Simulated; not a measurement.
## Run report: Zr2OF2, single-point calculation

Zr2OF2 (10 atoms in the cell), computed with DFT, PBE, plane waves, PAW, no spin polarisation.

The structure was made by a generator, so it may or may not be a known phase. Figures and captions count atoms from 1; the log counts them from 0 in places.

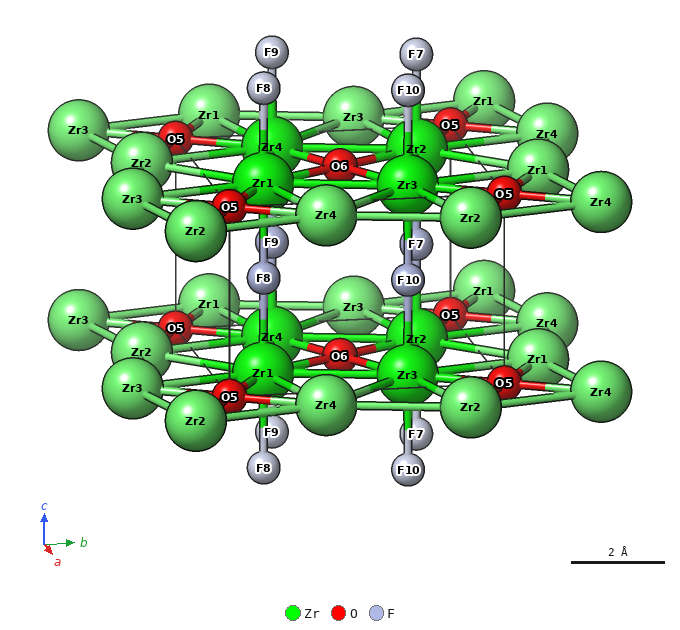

The input geometry (ball-and-stick view of the cell of the calculation, seen slightly off an axis; neighbours outside the cell are drawn fainter; atoms are numbered from 1 in the order of the input).

**Input**
```yaml
crystal:
  lattice:
    - [6.0530335476, 0.0, 0.0]
    - [0.0, 6.0530335476, 0.0]
    - [0.0, 0.0, 4.231420575]
  atoms:
    - { symbol: Zr, position: [0.684308725, 0.184308725, 0.0] }
    - { symbol: Zr, position: [0.315691275, 0.815691275, 0.0] }
    - { symbol: Zr, position: [0.815691275, 0.684308725, 0.0] }
    - { symbol: Zr, position: [0.184308725, 0.315691275, 0.0] }
    - { symbol: O, position: [0.0, 0.0, 0.0] }
    - { symbol: O, position: [0.5, 0.5, 0.0] }
    - { symbol: F, position: [0.3140542953, 0.8140542953, 0.5] }
    - { symbol: F, position: [0.6859457047, 0.1859457047, 0.5] }
    - { symbol: F, position: [0.1859457047, 0.3140542953, 0.5] }
    - { symbol: F, position: [0.8140542953, 0.6859457047, 0.5] }
basis:
  ecutwfc: 420
  precision: f64
kpoints:
  mp_grid: { grid: [6, 6, 10] }
hamiltonian:
  xc: pbe
scf:
  occupations: { method: gaussian, width: 0.005 }
  eigensolver: { kind: davidson }
output:
  forces: true
  eigenvalues: true
  stress: true
```

Machine: 1 thread of Arm Neoverse V1, 24 GiB of memory available, shared host.

Launch command:
```bash
dft run input.yaml --threads 1 --pin off --max-ram 2560MiB --backend cpu --events-out ev --progress --plain --runs-dir out
```

**The program's output**
```
Engine: dft, aarch64-unknown-linux-gnu
Pseudopotentials: kind: paw
Pseudopotential: Zr, paw, valence charge 12, recommended cutoff 420 eV (normal), Zr.paw
Pseudopotential: O, paw, valence charge 6, recommended cutoff 420 eV (normal), O.paw
Pseudopotential: F, paw, valence charge 7, recommended cutoff 420 eV (normal), F.paw
Functional definition: PBE
  parameter kappa = 0.804
  parameter beta = 0.06672455060314922
  exchange = pbe_x(kappa = kappa, mu = beta*pi^2/3)
  correlation = pbe_c(beta = beta)
Crystal: 10 atoms, lattice volume = 155.036 Å³
Basis set: ecut = 420 eV, 3027 PW (Γ), exchange–correlation on 90×90×60 points (8 copies of the dense FFT grid, shifted against one another)
Bands: 54, of which v1, the nominal top of the filled ones, is band 44 counted from 1 (43 counted from 0)
Symmetry: 16 space group operations
Space group: P4/mbm (ITA 127), of the structure as read, at distance tolerance 5.4e-5 Å
k-points: 60 of 360
Non-local potential: Zr, projectors of the file, l = 0: 3, l = 1: 2, l = 2: 2, l = 3: 2
Non-local potential: O, projectors of the file, l = 0: 2, l = 1: 2, l = 2: 1
Non-local potential: F, projectors of the file, l = 0: 2, l = 1: 2, l = 2: 1
PAW form: soft (Blöchl's): semilocal exchange-correlation on the pseudo side does not see the compensation charge
PAW one-centre angular grid: Zr, 590 points (default); XC on 64 Gauss nodes
PAW one-centre angular grid: O, 110 points (default); XC on 64 Gauss nodes
PAW one-centre angular grid: F, 110 points (default); XC on 64 Gauss nodes
Initial density: superposition of atomic densities (neutral atoms: chi_scale 0, normalization atom), corrected by the library's trained network
Initial wavefunctions: pseudopotential atomic-orbital guess
Functional: x = pbe(κ = 0.804, μ = 0.2195149727645171), c = pbe(β = 0.06672455060314922)
SCF iter   1: F=—  HF=-21114.845253 eV  |F-HF|=—  |Δ(HF+E_count)|=         —  Δρ=9.54e-3  dr2=1.85e-1  ethr=1.77e-3  ⟨swp⟩=5.9  Hψ=14065  notcnv=0
preconditioner: auto → LDOS  [insulator: Δε(μ)=0.009 eV  Ē_g=8.647 eV  σ=0.005 eV  W_gap=0.61  n_scr=38 (ndim 8)  ℏωp=20.7 eV  f_vac=0.034  D(μ)=5.17/eV (n_scr^D=38)  ε∞_Penn≈6.7  β→1.0]
SCF iter   2: F=—  HF=-21114.788279 eV  |F-HF|=—  |Δ(HF+E_count)|=   5.70e-2  Δρ=7.20e-3  dr2=5.18e-2  ethr=2.10e-4  ⟨swp⟩=4.4  Hψ=9423  notcnv=0  defer=9
SCF iter   3: F=—  HF=-21114.782317 eV  |F-HF|=—  |Δ(HF+E_count)|=   5.96e-3  Δρ=4.51e-3  dr2=1.85e-2  ethr=5.88e-5  ⟨swp⟩=4.0  Hψ=8662  notcnv=0
automatic band count: iteration 3 solves 52 bands in place of 54: the levels show a gap, and the empty bands left out lie too high to hold charge; the band table lists the bands solved (type scf.n_extra_bands for more)
iter 4 solved again at ethr=1.70e-6 eV; its pass at ethr=2.10e-5 eV (dr2=1.49e-3 eV) is discarded
SCF iter   4: F=—  HF=-21114.778152 eV  |F-HF|=—  |Δ(HF+E_count)|=   4.17e-3  Δρ=1.10e-3  dr2=1.47e-3  ethr=1.70e-6  ⟨swp⟩=4.2  Hψ=13685  notcnv=0  defer=28
SCF iter   5: F=—  HF=-21114.777926 eV  |F-HF|=—  |Δ(HF+E_count)|=   2.26e-4  Δρ=1.90e-4  dr2=3.53e-5  ethr=1.67e-6  ⟨swp⟩=3.9  Hψ=7762  notcnv=0  defer=7
SCF iter   6: F=—  HF=-21114.776478 eV  |F-HF|=—  |Δ(HF+E_count)|=   1.45e-3  Δρ=5.47e-5  dr2=2.58e-6  ethr=4.01e-8  ⟨swp⟩=4.2  Hψ=8917  notcnv=0  defer=6
SCF iter   7: F=—  HF=-21114.776480 eV  |F-HF|=—  |Δ(HF+E_count)|=   2.25e-6  Δρ=2.29e-5  dr2=7.30e-7  ethr=2.93e-9  ⟨swp⟩=4.3  Hψ=7500  notcnv=0
SCF iter   8: F=—  HF=-21114.776480 eV  |F-HF|=—  |Δ(HF+E_count)|=   1.94e-8  Δρ=9.09e-6  dr2=1.04e-7  ethr=8.30e-10  ⟨swp⟩=4.1  Hψ=6941  notcnv=0
SCF iter   9: F=-21114.776480 eV  HF=-21114.776480 eV  |F-HF|=1.95e-9  |Δ(HF+E_count)|=   2.55e-9  Δρ=2.13e-6  dr2=4.25e-9  ethr=1.18e-10  ⟨swp⟩=4.0  Hψ=7097  notcnv=0
SCF 1 converged in 9 iterations: F = -21114.776480 eV  dr2 = 4.25e-9
  Residual-converged pass: ⟨swp⟩=3.1  Hψ=6520  notcnv=0  max |occ|·‖R‖ = 6.6e-6 eV (tolerance 6.7e-6 eV)  dr2=3.84e-9  dr2_onsite=8.98e-11  max |Δocc| = 2.8e-9
  greatest PAW one-centre occupation: 0.996 electrons in one spin orbital (limit 2), on the Zr atom at site 3 (counted from 0), in its partial waves of l = 0
SCF converged after 9 iterations
Free energy (F): -21114.776480 eV
Harris-Foulkes:  -21114.776480 eV  (|F-HF|=1.95e-9)
Internal energy: -21114.776380 eV  (E = F + TS)
E sigma→0 (E₀):  -21114.776430 eV
Entropy (-TS):   -0.000100 eV (-0.010 meV/atom)
Fermi energy:    10.842518 eV
--- Per-component energies (eV) ---
  E_band       = -656.424270
  E_kinetic    = 2509.086893
  E_local      = -6007.332401  (includes V_loc(G=0)·N_el)
  E_nonlocal   = 705.119862
  E_hartree    = 2076.357627
  E_xc         = -1113.901580
  E_vxc        = -1361.610087  (∫ρ·V_xc dr)
  E_paw        = -12932.445723  (= ΣΔE_a)
  E_vpaw       = -654.415266  (= ΣTr[D̂ρ^β])
  E_aug_tail   = 0.013226  (compensation charges beyond the density's cutoff)
  E_ewald      = -6351.674285
  E_smearing   = -0.000100  (= −TS)
  E_closure    = 0.000000  (closes the sum)
  Σ components = -21114.776480   (vs F -21114.776480, Δ=0.00e0)
--- Forces (eV/Å), atoms counted from 1 ---
  atom   1  Zr    -0.00153009    -0.00153009     0.00000000
  atom   2  Zr     0.00153009     0.00153009     0.00000000
  atom   3  Zr     0.00153009    -0.00153009     0.00000000
  atom   4  Zr    -0.00153009     0.00153009     0.00000000
  atom   5  O     -0.00000000     0.00000000     0.00000000
  atom   6  O      0.00000000    -0.00000000     0.00000000
  atom   7  F      0.00079587     0.00079587     0.00000000
  atom   8  F     -0.00079587    -0.00079587     0.00000000
  atom   9  F     -0.00079587     0.00079587     0.00000000
  atom  10  F      0.00079587    -0.00079587     0.00000000
  max |Σ_I F_I| component: 9.43e-18 eV/Å
--- Stress (GPa, compression-positive) ---
        0.097919       0.000000       0.000000
        0.000000       0.097919       0.000000
        0.000000       0.000000      -0.073027
  P = ⅓ Tr σ = 0.0409 GPa (0.409 kbar)
--- Band table (eV; the first three rows and the last of 60) ---
  k-point 0: bands = ["-39.0481", "-38.9564", "-38.9564", "-38.9197", "-17.7352", "-17.4628", "-17.3647", "-17.3647", "-17.3297", "-17.2606", "-17.2606", "-17.1715", "-16.7363", "-16.6232", "-16.4826", "-16.4826", "-15.1162", "-14.9953", "-14.9953", "-14.9493", "-9.2321", "-8.1976", "3.2884", "3.5061", "3.5452", "3.5998", "3.5998", "3.6548", "3.6548", "3.6777", "3.6777", "3.7263", "4.2095", "4.4274", "4.4640", "4.4640", "5.3142", "5.7468", "5.7468", "6.1688", "7.7015", "9.8523", "10.2367", "10.2367", "10.3262", "10.7348", "10.7348", "11.6805", "12.6545", "12.7064", "12.8490", "13.1366"]
  k-point 1: bands = ["-39.0476", "-38.9559", "-38.9559", "-38.9193", "-17.7345", "-17.5764", "-17.4737", "-17.4737", "-17.4369", "-17.2599", "-17.2599", "-17.1708", "-16.7359", "-16.6226", "-16.4821", "-16.4821", "-14.9561", "-14.8414", "-14.8414", "-14.7977", "-9.2312", "-8.1967", "3.2385", "3.3065", "3.4215", "3.4759", "3.4759", "3.5296", "3.5802", "3.5802", "3.6442", "3.6442", "4.1770", "4.4032", "4.4404", "4.4404", "5.4359", "5.7384", "5.7384", "6.1336", "7.7303", "9.9715", "10.2371", "10.2371", "10.3321", "10.8471", "10.8471", "11.6850", "12.6931", "12.7159", "12.9116", "13.2598"]
  k-point 2: bands = ["-39.0464", "-38.9548", "-38.9548", "-38.9181", "-17.8243", "-17.7327", "-17.7131", "-17.7131", "-17.6732", "-17.2583", "-17.2583", "-17.1688", "-16.7348", "-16.6212", "-16.4808", "-16.4808", "-14.5834", "-14.4815", "-14.4815", "-14.4424", "-9.2286", "-8.1943", "2.8080", "2.9825", "2.9825", "3.0355", "3.1192", "3.1561", "3.4973", "3.4973", "3.6432", "3.6432", "4.0923", "4.3412", "4.3793", "4.3793", "5.6934", "5.7189", "5.7189", "6.0561", "7.8025", "10.2489", "10.2489", "10.2873", "10.3474", "11.1302", "11.1302", "11.6965", "12.7294", "12.8201", "13.0861", "13.4554"]
  k-point 59: bands = ["-38.9780", "-38.9780", "-38.9534", "-38.9534", "-18.2136", "-18.2136", "-18.1803", "-18.1803", "-17.3539", "-17.3539", "-17.1024", "-17.1024", "-16.8842", "-16.8842", "-16.5469", "-16.5469", "-13.7038", "-13.7038", "-13.6827", "-13.6827", "-8.6916", "-8.6916", "1.7548", "1.7548", "1.8080", "1.8080", "3.0595", "3.0595", "3.3463", "3.3463", "3.6999", "3.6999", "3.9069", "3.9069", "4.0334", "4.0334", "5.3380", "5.3380", "6.1136", "6.1136", "9.6557", "9.6557", "9.6642", "9.6642", "11.7692", "11.7692", "12.6992", "12.6992", "12.8630", "12.8630", "13.7769", "13.7769"]
```

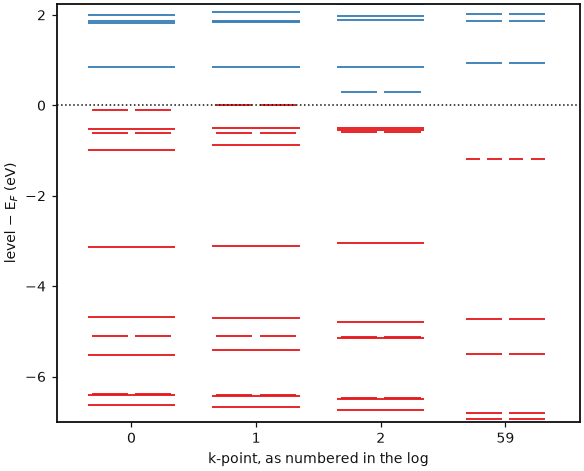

Kohn–Sham levels near the Fermi level (dotted) at the few k-points that the log prints; levels within 0.02 eV of each other stand side by side. The system is metallic on the full mesh.

**Key numbers**

| quantity | value |
| --- | --- |
| outcome | converged |
| space group (tolerance 0.01 Å) | P4/mbm (127) |
| electrons treated | 88 |
| free energy | −21114.7765 eV |
| Fermi energy | 10.843 eV |
| gap on the k-point mesh | none (metallic) |
| pressure | 0.04 GPa |
| largest force (length of the vector) | 0.002 eV/Å |
| wall time | 62 s |
| peak memory | 0.57 GiB |

**Notes**

Settings chosen away from the usual ones: scf.occupations.width set to 0.005 (from 0.1); scf.eigensolver.kind set to davidson; basis.precision set to f64.
